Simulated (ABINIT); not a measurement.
# A GW chain in ABINIT: BP (P6_3mc), part 3 of 3

How does a plane-wave GW calculation on BP (P6_3mc) run from the first input to the gap?

ABINIT 10.8.3; LDA and many-body steps on it, plane waves. Known limits of the many-body steps: not at the basis limit; coarse k mesh.

So far. Step 4 (Empty states on the mesh, 6×6×4 mesh, 861 bands): On this mesh the gap is 0.925 eV. Step 5 (Screening, 6×6×4 mesh, 401 bands, screening to 300.4 eV): Local fields lower ε∞ by 9 %.

## 6. Self-energy, 6×6×4 mesh, 401 bands, screening to 300.4 eV

The self-energy is evaluated for the states that the input lists, and the levels follow from it, in one-shot runs by the linearised quasiparticle equation.

This step: G0W0 on LDA, plane waves, norm-conserving pseudopotentials.

Input file run.abi:

```
acell 3*1.0 Angstrom
rprim 
  3.188315636131 0.000000000018 0.000000000000
  -1.594157818081 2.761162336164 0.000000000000
  0.000000000000 0.000000000000 5.290073530000
ntypat 2
znucl 5 15
natom 4
typat 1 1 2 2
xred 
  0.666666666667 0.333333333333 0.500407340000
  0.333333333333 0.666666666667 0.000407340000
  0.666666666667 0.333333333333 0.874592660000
  0.333333333333 0.666666666667 0.374592660000
pp_dirpath "pseudos"
pseudos "B.upf, P.upf"
ecut 34
ngkpt 6 6 4
nshiftk 1
shiftk 0 0 0
kptopt 1
chksymbreak 0
istwfk *1
occopt 1
irdwfk 1
optdriver 4
nband 401
gwcalctyp 0
ecutsigx 34
symsigma 1
nkptgw 5
kptgw 
  0.0000000000 0.0000000000 0.0000000000
  0.3333333333 0.3333333333 0.0000000000
  0.5000000000 0.0000000000 0.0000000000
  0.0000000000 0.0000000000 0.5000000000
  0.5000000000 0.0000000000 0.5000000000
bdgw 
  7 10
  6 11
  7 10
  5 10
  7 10
ecuteps 11.04
irdscr 1
ppmodel 1
indata_prefix "in"
outdata_prefix "out"
tmpdata_prefix "tmp"
```

Run with:

```bash
$ OMP_NUM_THREADS=1 mpirun -n 8 abinit run.abi > log
```

Numbers of over 12 decimals in the logs are rounded to 6 here.

The log of the run:

```text
.Version 10.8.3 of ABINIT. v10.8.2 released Aug 2026.

 Symmetries : space group P6_3 m c (#186); Bravais hP (primitive hexag.)
[... echo of the input left out ...]
== DATASET  1 ==================================================================
-   mpi_nproc: 8, omp_nthreads: 1 (-1 if OMP is not activated)

--- !DatasetInfo
iteration_state: {dtset: 1, }
dimensions: {natom: 4, nkpt: 21, mband: 401, nsppol: 1, nspinor: 1, nspden: 1, mpw: 2997, }
cutoff_energies: {ecut:  34.0, pawecutdg:  -1.0, }
electrons: {nelect:   1.60000000E+01, charge:   0.00000000E+00, occopt:   1.00000000E+00, tsmear:   1.00000000E-02, }

 SIGMA: Calculation of the GW corrections

 Based on a program developped by R.W. Godby, V. Olevano, G. Onida, and L. Reining.
 Incorporated in ABINIT by V. Olevano, G.-M. Rignanese, and M. Torrent.
.Using double precision arithmetic ; gwpc =  8

[... cell and pseudopotentials left out ...]
--------------------------------------------------------------------------------

 ==== K-mesh for the wavefunctions ====
 Number of points in the irreducible wedge :    21
[... list of points left out ...]
 Together with 12 symmetry operations and time-reversal symmetry
 yields   144 points in the full Brillouin Zone.

 ==== Q-mesh for screening function ====
 Number of points in the irreducible wedge :    21
[... list of points left out ...]
 Together with 12 symmetry operations and time-reversal symmetry
 yields   144 points in the full Brillouin Zone.

 vcoul_init : cutoff-mode = AUXILIARY_FUNCTION
 q-points for optical limit:   1
     1)      0.000010    0.000020    0.000030
 setmesh: FFT mesh size selected  =    27x   27x   54
          total number of points  =        39366

 Number of electrons calculated from density =   16.0000; Expected =   16.0000
 average of density, n =  0.050911
 r_s =    1.6738
 omega_plasma =   21.7651 [eV]

 === KS Band Gaps ===
  >>>> For spin  1
   Minimum direct gap =   2.7295 [eV], located at k-point      :   0.0000  0.0000  0.0000
   Fundamental gap    =   0.9250 [eV], Top of valence bands at :   0.0000  0.0000  0.0000
                                       Bottom of conduction at :   0.3333  0.3333  0.0000
 SIGMA fundamental parameters:
 PLASMON POLE MODEL  1
 number of plane-waves for SigmaX                 2973
 number of plane-waves for SigmaC and W            549
 number of plane-waves for wavefunctions          2973
 number of bands                                   401
 number of independent spin polarizations            1
 number of spinorial components                      1
 number of k-points in IBZ                          21
 number of q-points in IBZ                          21
 number of symmetry operations                      12
 number of k-points in BZ                          144
 number of q-points in BZ                          144
 number of frequencies for dSigma/dE                 9
 frequency step for dSigma/dE [eV]                0.25
 number of omega for Sigma on real axis              0
 max omega for Sigma on real axis  [eV]           0.00
 zcut for avoiding poles [eV]                     0.10

 EPSILON^-1 parameters (SCR file):
 dimension of the eps^-1 matrix on file            549
 dimension of the eps^-1 matrix used               549
 number of plane-waves for wavefunctions          2973
 number of bands                                   401
 number of q-points in IBZ                          21
 number of frequencies                               2
 number of real frequencies                          1
 number of imag frequencies                          1

 matrix elements of self-energy operator (all in [eV])

 Perturbative Calculation

--- !SelfEnergy_ee
iteration_state: {dtset: 1, }
kpoint     : [   0.000,    0.000,    0.000, ]
spin       : 1
KS_gap     :    2.730
QP_gap     :    3.637
Delta_QP_KS:    0.907
data: !SigmaeeData |
     Band     E0 <VxcDFT>   SigX SigC(E0)      Z dSigC/dE  Sig(E)    E-E0       E
        7   7.603 -13.344 -15.064   0.783   0.789  -0.267 -14.083  -0.740   6.863
        8   7.603 -13.344 -15.064   0.783   0.789  -0.267 -14.083  -0.740   6.863
        9  10.332 -11.842  -7.111  -4.520   0.794  -0.260 -11.675   0.168  10.500
       10  10.332 -11.842  -7.111  -4.520   0.794  -0.260 -11.675   0.168  10.500

--- !SelfEnergy_ee
iteration_state: {dtset: 1, }
kpoint     : [   0.333,    0.333,    0.000, ]
spin       : 1
KS_gap     :    5.738
QP_gap     :    6.777
Delta_QP_KS:    1.038
data: !SigmaeeData |
     Band     E0 <VxcDFT>   SigX SigC(E0)      Z dSigC/dE  Sig(E)    E-E0       E
        6   2.580 -12.136 -15.712   2.498   0.770  -0.299 -12.966  -0.830   1.750
        7   2.580 -12.136 -15.712   2.498   0.770  -0.299 -12.966  -0.830   1.750
        8   2.790 -12.128 -15.656   2.445   0.771  -0.297 -12.963  -0.836   1.954
        9   8.528 -10.295  -5.962  -4.083   0.811  -0.233 -10.092   0.203   8.731
       10  14.875 -12.470  -5.833  -6.230   0.766  -0.305 -12.158   0.311  15.186
       11  14.875 -12.470  -5.833  -6.230   0.766  -0.305 -12.158   0.311  15.186

--- !SelfEnergy_ee
iteration_state: {dtset: 1, }
kpoint     : [   0.500,    0.000,    0.000, ]
spin       : 1
KS_gap     :    3.192
QP_gap     :    4.181
Delta_QP_KS:    0.989
data: !SigmaeeData |
     Band     E0 <VxcDFT>   SigX SigC(E0)      Z dSigC/dE  Sig(E)    E-E0       E
[...]
--- !SelfEnergy_ee
iteration_state: {dtset: 1, }
kpoint     : [   0.000,    0.000,    0.500, ]
spin       : 1
KS_gap     :    4.949
QP_gap     :    5.890
Delta_QP_KS:    0.941
data: !SigmaeeData |
     Band     E0 <VxcDFT>   SigX SigC(E0)      Z dSigC/dE  Sig(E)    E-E0       E
[...]
10  11.269 -12.177  -7.054  -4.928   0.790  -0.266 -12.023   0.154  11.424

--- !SelfEnergy_ee
iteration_state: {dtset: 1, }
kpoint     : [   0.500,    0.000,    0.500, ]
spin       : 1
KS_gap     :    5.441
QP_gap     :    6.446
Delta_QP_KS:    1.005
data: !SigmaeeData |
     Band     E0 <VxcDFT>   SigX SigC(E0)      Z dSigC/dE  Sig(E)    E-E0       E
        7   4.280 -12.720 -15.727   1.916   0.779  -0.284 -13.569  -0.849   3.432
        8   4.280 -12.720 -15.727   1.916   0.779  -0.284 -13.569  -0.849   3.432
        9   9.721 -11.232  -6.521  -4.516   0.801  -0.249 -11.076   0.156   9.877
       10   9.721 -11.232  -6.521  -4.516   0.801  -0.249 -11.076   0.156   9.877

== END DATASET(S) ==============================================================
================================================================================

 -outvars: echo values of variables after computation  --------
           etotal      0.0000000000E+00
            nband         401
             nkpt          21
          spgroup         186
 [... the other variables as echoed above ...]

 Calculation completed.
```

Run time: 8.3 min. Hardware: 8 MPI ranks of Arm Neoverse V1, shared host; peak memory 8.7 GiB.

This step gave:

| Quantity | Value |
| --- | --- |
| G0W0 gap on the mesh | 1.868 eV |
| starting gap on the mesh | 0.9250 eV |
| k of the valence top | 0, 0, 0 |
| k of the conduction bottom | 0.3333, 0.3333, 0 |
| Z at the valence top | 0.789 |
| Z at the conduction bottom | 0.811 |
| least direct G0W0 gap on the computed points | 3.637 eV |

The gap on the mesh goes from 0.92 eV to 1.87 eV, a correction of +0.94 eV.

Limits: finite bands, cutoff and mesh; coarse k mesh. v1 is the top filled band, c1 the lowest empty one. The levels before and after the correction (eV, zero at the valence-band top of each column):

```csv
,conduction bottom,valence top
Kohn-Sham,0.92,0.00
G0W0,1.87,0.00
```

```csv
,level,energy (eV)
Kohn-Sham,Γ v2-v1,0.000
Kohn-Sham,Γ c1-c2,2.730
Kohn-Sham,(0.333 0.333 0) v3-v2,-5.023
Kohn-Sham,(0.333 0.333 0) v1,-4.813
Kohn-Sham,(0.333 0.333 0) c1,0.925
Kohn-Sham,(0.333 0.333 0) c2-c3,7.272
G0W0,Γ v2-v1,0.000
G0W0,Γ c1-c2,3.637
G0W0,(0.333 0.333 0) v3-v2,-5.113
G0W0,(0.333 0.333 0) v1,-4.909
G0W0,(0.333 0.333 0) c1,1.868
G0W0,(0.333 0.333 0) c2-c3,8.323
```

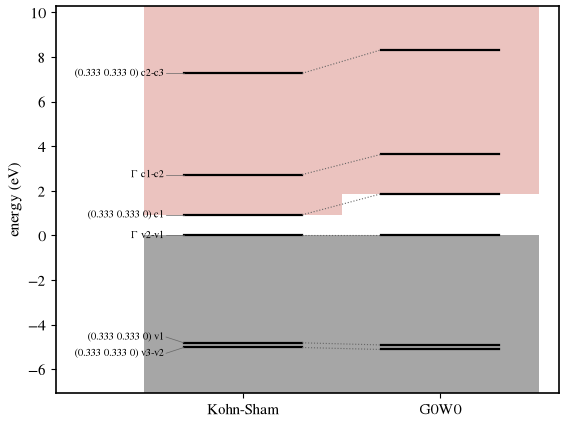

Levels before and after the correction. Shaded: valence and conduction bands.

## 7. Where the time went

Times are wall times on 8 MPI ranks of Arm Neoverse V1, shared host, good to a factor of about two.

```csv
step,time,share,memory (GiB)
ground state,4.6 s,0 %,0.52
bands along the symmetry lines,7.2 s,1 %,0.52
empty states on the mesh,68 s,5 %,4.5
screening,14 min,60 %,7.0
self-energy,8.3 min,35 %,8.7
```

## 8. Outcome

```json
{
  "LDA gap": "0.92 eV, indirect",
  "G0W0 gap on the mesh": "1.87 eV",
  "GW settings": "6×6×4 mesh, 401 bands, screening to 300.4 eV, Godby-Needs plasmon pole",
  "known limits": "not at the basis limit; coarse k mesh"
}
```

**Reading.** G0W0 moves the gap on the mesh from 0.92 eV to 1.87 eV (+0.94 eV), with Z of 0.79 and 0.81 at the edges. Local fields lower the RPA ε∞ on this mesh from 10.30 to 9.38. The dearest step here is «screening». Bands and cutoff are finite, so the gap is not at the basis limit. The miss can reach some tenths of an eV and take either sign; the mesh is an error of its own. The 6×6×4 mesh is coarse for this cell, which bears on the long-range parts of exchange and screening.

[Paths, hosts, dates, memory and timing lines, banners, echoed tables and standing remarks are left out of the program output.]

[Logs are printed without paths, hosts, clocks, repeated set-up lines and the standing remarks that a program may print on its own settings, such as how far it seeks lower states.]

[Runs of the session that timed out or met a known fault of the program may be left out.]

[Hosts, paths, dates, database ids (printed as entryN), source tags and the programs' standing remarks are cut or masked in the printed files.]

[G0W0 gaps are taken among the corrected bands and points alone; a level outside them can change the order at an edge.]

[Where the unnamed code stands beside ABINIT at settings called matched, ABINIT's density can come from a denser mesh and the files from another edition; pairs whose starting gaps differed by over 0.03 eV were left out, so agreement reads better than it is.]
